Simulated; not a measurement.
**Single-point calculation, with input and output: WO₃**

System: WO₃ (4 atoms in the cell).
Method: DFT PBE+U, scalar-relativistic, plane waves, PAW, Ueff = 6.2 eV on W d, no spin polarisation.

The structure derives from a Materials Project entry. Figures and captions count atoms from 1; the log counts them from 0 in places.

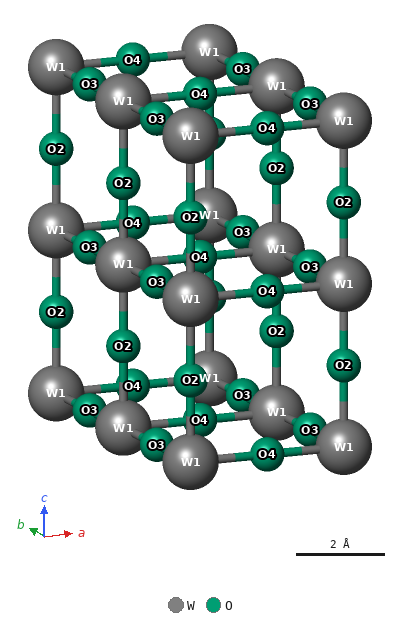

*The input geometry (ball-and-stick view of the cell of the calculation, repeated 1 × 2 × 2, seen slightly off an axis; atoms are numbered from 1 in the order of the input). An atom can appear more than once, as a periodic image.*

Input
```yaml
crystal:
  lattice:
    - [3.80620475, 0.0, 0.0]
    - [0.0, 3.80620475, 0.0]
    - [0.0, 0.0, 3.80620475]
  atoms:
    - { symbol: W, position: [0.0, 0.0, 0.0] }
    - { symbol: O, position: [0.0, 0.0, 0.5] }
    - { symbol: O, position: [0.0, 0.5, 0.0] }
    - { symbol: O, position: [0.5, 0.0, 0.0] }
basis:
  ecutwfc: 420
kpoints:
  mp_grid: { grid: [6, 6, 6] }
hamiltonian:
  xc: pbe
  hubbard: { sites: [{ species: W, l: d, u_eff: 6.2 }] }
scf:
  occupations: { method: gaussian, width: 0.1 }
output:
  forces: true
  stress: true
  eigenvalues: true
```

Run on 4 threads of Intel Xeon (Granite Rapids), 192 GiB of memory available, shared host.

Launch command:
```bash
dft run input.yaml --threads 4 --pin off --max-ram 10240MiB --backend cpu --events-out ev --progress --plain --runs-dir out
```

Log
```
W: projections on atomic orbitals take those of the free atom [Kr 4d10 4f14] 5s2 5p6 5d4 6s2, of charge +0.00 (hamiltonian.pseudopotentials.projection_atoms); the dataset's partial waves leave at most 6.5e-5 of an orbital's norm unspanned inside its sphere
O: projections on atomic orbitals take those of the free atom [He] 2s2 2p4, of charge +0.00 (hamiltonian.pseudopotentials.projection_atoms); the dataset's partial waves leave at most 1.9e-8 of an orbital's norm unspanned inside its sphere
Engine: dft, x86_64-unknown-linux-gnu
Pseudopotentials: kind: paw
Pseudopotential: W, paw, valence charge 14, recommended cutoff 420 eV (normal), W.paw
Pseudopotential: O, paw, valence charge 6, recommended cutoff 420 eV (normal), O.paw
Functional definition: PBE
  parameter kappa = 0.804
  parameter beta = 0.06672455060314922
  exchange = pbe_x(kappa = kappa, mu = beta*pi^2/3)
  correlation = pbe_c(beta = beta)
Crystal: 4 atoms, lattice volume = 55.141 Å³
Basis set: ecut = 420 eV, 1045 PW (Γ), exchange–correlation on 54×54×54 points (8 copies of the dense FFT grid, shifted against one another)
Bands: 20, of which v1, the nominal top of the filled ones, is band 16 counted from 1 (15 counted from 0)
Symmetry: 48 space group operations
Space group: Pm-3m (ITA 221), of the structure as read, at distance tolerance 3.8e-5 Å
k-points: 20 of 216
Non-local potential: W, projectors of the file, l = 0: 3, l = 1: 2, l = 2: 2, l = 3: 1
Non-local potential: O, projectors of the file, l = 0: 2, l = 1: 2, l = 2: 1
PAW form: soft (Blöchl's): semilocal exchange-correlation on the pseudo side does not see the compensation charge
PAW one-centre angular grid: W, 590 points (default); XC on 64 Gauss nodes
PAW one-centre angular grid: O, 110 points (default); XC on 64 Gauss nodes
Initial density: superposition of atomic densities (chi_scale 0.1, normalization cell, long waves of neutral atoms under a Hubbard term (reshape's long-wave potential 0.00 eV rms, cloud 2.28 Å wide))
Initial wavefunctions: pseudopotential atomic-orbital guess
Functional: x = pbe(κ = 0.804, μ = 0.2195149727645171), c = pbe(β = 0.06672455060314922)
SCF iter   1: F=—  HF=-12083.806202 eV  |F-HF|=—  |Δ(HF+E_count)|=         —  Δρ=1.45e-1  dr2=1.17e1  ethr=3.10e-3  ⟨swp⟩=5.8  Hψ=1889  notcnv=0
preconditioner: auto → Resta (q_TF=auto, 2.492 Å⁻¹)  ε∞=4.5  [insulator: Δε(μ)=3.500 eV  Ē_g=13.026 eV  σ=0.100 eV  W_gap=1.00  n_scr=18 (ndim 8)  ℏωp=24.5 eV  f_vac=0.117  D(μ)=0.00/eV (n_scr^D=0)  ε∞_Penn≈4.5]
SCF iter   2: F=—  HF=-12081.195368 eV  |F-HF|=—  |Δ(HF+E_count)|=    2.61e0  Δρ=5.18e-2  dr2=5.48e-1  ethr=3.10e-3  ⟨swp⟩=3.1  Hψ=1059  notcnv=0
SCF iter   3: F=—  HF=-12081.138701 eV  |F-HF|=—  |Δ(HF+E_count)|=   5.67e-2  Δρ=2.41e-2  dr2=1.47e-1  ethr=1.71e-3  ⟨swp⟩=2.1  Hψ=686  notcnv=0
SCF iter   4: F=—  HF=-12081.144997 eV  |F-HF|=—  |Δ(HF+E_count)|=   6.30e-3  Δρ=3.57e-3  dr2=1.01e-2  ethr=4.60e-4  ⟨swp⟩=2.0  Hψ=628  notcnv=0
SCF iter   5: F=—  HF=-12081.147746 eV  |F-HF|=—  |Δ(HF+E_count)|=   2.75e-3  Δρ=1.63e-3  dr2=1.89e-3  ethr=3.15e-5  ⟨swp⟩=3.0  Hψ=815  notcnv=0
SCF iter   6: F=—  HF=-12081.148400 eV  |F-HF|=—  |Δ(HF+E_count)|=   6.54e-4  Δρ=1.19e-3  dr2=1.08e-3  ethr=5.92e-6  ⟨swp⟩=1.8  Hψ=420  notcnv=0
SCF iter   7: F=—  HF=-12081.148320 eV  |F-HF|=—  |Δ(HF+E_count)|=   7.99e-5  Δρ=7.62e-5  dr2=3.52e-6  ethr=3.37e-6  ⟨swp⟩=2.3  Hψ=607  notcnv=0
SCF iter   8: F=—  HF=-12081.148325 eV  |F-HF|=—  |Δ(HF+E_count)|=   4.60e-6  Δρ=3.02e-5  dr2=5.70e-7  ethr=1.10e-8  ⟨swp⟩=2.1  Hψ=642  notcnv=0
SCF iter   9: F=-12081.148325 eV  HF=-12081.148325 eV  |F-HF|=1.68e-9  |Δ(HF+E_count)|=   1.30e-7  Δρ=3.09e-6  dr2=5.46e-9  ethr=3.13e-10  ⟨swp⟩=6.3  Hψ=1869  notcnv=0
SCF 1 converged in 9 iterations: F = -12081.148325 eV  dr2 = 5.46e-9
  greatest PAW one-centre occupation: 1.000 electrons in one spin orbital (limit 2), on the W atom at site 0 (counted from 0), in its partial waves of l = 0
```

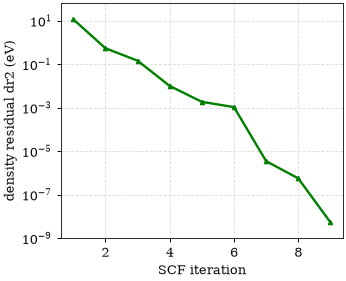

*Convergence of the self-consistent field: density residual dr2 against the SCF iteration.*

The residual falls at every step.

```
SCF converged after 9 iterations
Free energy (F): -12081.148325 eV
Harris-Foulkes:  -12081.148325 eV  (|F-HF|=1.68e-9)
Internal energy: -12081.148325 eV  (E = F + TS)
E sigma→0 (E₀):  -12081.148325 eV
Fermi energy:    6.857338 eV
--- Per-component energies (eV) ---
  E_band       = -349.794832
  E_kinetic    = 970.379883
  E_local      = -2717.196742  (includes V_loc(G=0)·N_el)
  E_nonlocal   = 139.953397
  E_hartree    = 1000.635800
  E_xc         = -485.456725
  E_vxc        = -517.198663  (∫ρ·V_xc dr)
  E_hubbard    = 7.001171  (on-site DFT+U / exact-exchange correction)
  E_vhub       = 3.242459  (the Hubbard potential's part of the band-sum identity)
  E_paw        = -9035.424756  (= ΣΔE_a)
  E_vpaw       = -230.255133  (= ΣTr[D̂ρ^β])
  E_aug_tail   = 0.007483  (compensation charges beyond the density's cutoff)
  E_ewald      = -1961.047836
  E_smearing   = -0.000000  (= −TS)
  E_closure    = -0.000000  (closes the sum)
  Σ components = -12081.148325   (vs F -12081.148325, Δ=0.00e0)
--- Forces (eV/Å), atoms counted from 1 ---
  atom   1  W      0.00000000     0.00000000    -0.00000000
  atom   2  O      0.00000000     0.00000000     0.00000000
  atom   3  O      0.00000000     0.00000000    -0.00000000
  atom   4  O     -0.00000000    -0.00000000    -0.00000000
  max |Σ_I F_I| component: 1.55e-29 eV/Å
--- Stress (GPa, compression-positive) ---
        4.015366       0.000000       0.000000
       -0.000000       4.015366       0.000000
        0.000000       0.000000       4.015366
  P = ⅓ Tr σ = 4.0154 GPa (40.154 kbar)
--- Band table (eV; the first three rows and the last of 20) ---
  k-point 0: bands = ["-69.4152", "-33.5495", "-33.5495", "-33.5495", "-12.2169", "-11.2416", "-11.2416", "3.0870", "3.0870", "3.0870", "5.1166", "5.1166", "5.1166", "5.2085", "5.2085", "5.2085", "7.3995", "7.3995", "7.3995", "11.7792"]
  k-point 1: bands = ["-69.4150", "-33.5661", "-33.5487", "-33.5487", "-12.0894", "-11.2370", "-11.0609", "2.1554", "3.0808", "3.0808", "4.4706", "4.4706", "4.5312", "5.0381", "5.1819", "5.1819", "7.4120", "8.4006", "8.4006", "11.7863"]
  k-point 2: bands = ["-69.4142", "-33.5993", "-33.5471", "-33.5471", "-11.9142", "-11.2277", "-10.5333", "0.1770", "3.0367", "3.0367", "3.7269", "3.7269", "3.9846", "4.8892", "5.1913", "5.1913", "7.4372", "9.9084", "9.9084", "11.8008"]
  k-point 19: bands = ["-69.4146", "-33.6087", "-33.6087", "-33.6087", "-10.1075", "-10.1075", "-10.1075", "-0.8222", "-0.8222", "-0.4821", "1.1530", "1.1530", "1.1530", "6.3077", "6.3077", "6.3077", "11.8677", "11.8677", "11.8677", "15.3240"]
Occupation matrices written to [file]
```

Key numbers

```csv
quantity,value
outcome,converged
space group (tolerance 0.01 Å),Pm-3m (221)
electrons treated,32
free energy,−12081.1483 eV
Fermi energy,6.857 eV
gap on the k-point mesh,1.09 eV
pressure,4.02 GPa
largest force (length of the vector),under 0.001 eV/Å
wall time,0.61 s (CPU time 1.7 s)
peak memory,0.36 GiB
```

Remarks

Spin–orbit coupling is left out, which matters for W.
